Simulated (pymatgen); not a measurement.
# CsCoF₃ seen with X-rays and with neutrons

CsCoF₃, monoclinic, space group C2/m (No. 12), with a = 10.720 Å, b = 6.188 Å, c = 8.252 Å and β = 115.4° (computed by DFT). The two patterns below are simulations from the same structure, for Cu Kα radiation (1.5418 Å) and neutrons of 1.494 Å (without magnetic scattering). The axis d doesn’t depend on the wavelength, so lines of the same planes stand at the same place.

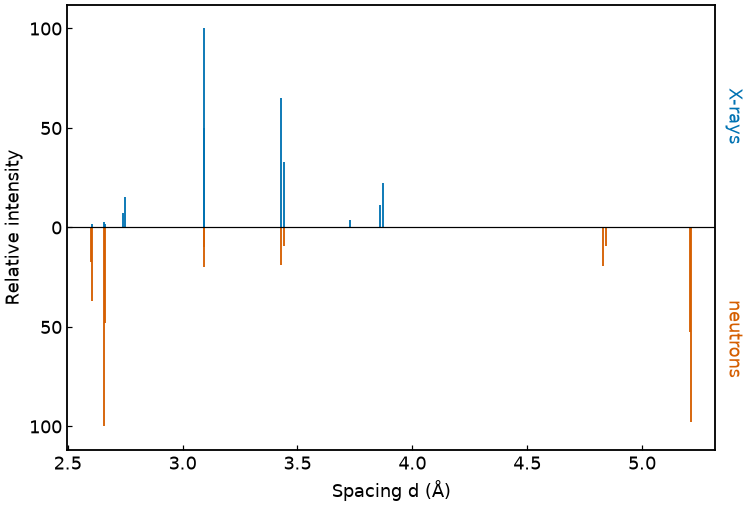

In the range that both cover, (311̄) (d = 3.094 Å) is the strongest line with X-rays and (221̄) (d = 2.660 Å) with neutrons. (221̄) goes from 3 % with X-rays to 100 % with neutrons. (311̄) goes from 100 % with X-rays to 20 % with neutrons. X-rays scatter from electrons, so Cs with 55 of them outweighs F with 9, and the atoms' scattering falls off towards small d. Neutrons scatter from nuclei, without such a fall-off, and with scattering lengths that have nothing to do with the number of electrons: 5.4 fm for Cs, 2.5 fm for Co and 5.7 fm for F. The X-ray pattern was computed with B factors of 0.7 to 1.1 Å², the neutron pattern with B factors of 0.3 to 0.6 Å². Both patterns are scaled to their strongest line in the range shown; lines under about 1 % are missing. The run says nothing on whether this crystal structure is the stable one.

Measured cost of the runs behind these results (pymatgen, CsCoF3), all on 1 thread of Arm Neoverse N1, shared host:

| run | wall time |
| --- | --- |
| X-ray powder pattern | 2.9 s |
| neutron powder pattern | 3 s |
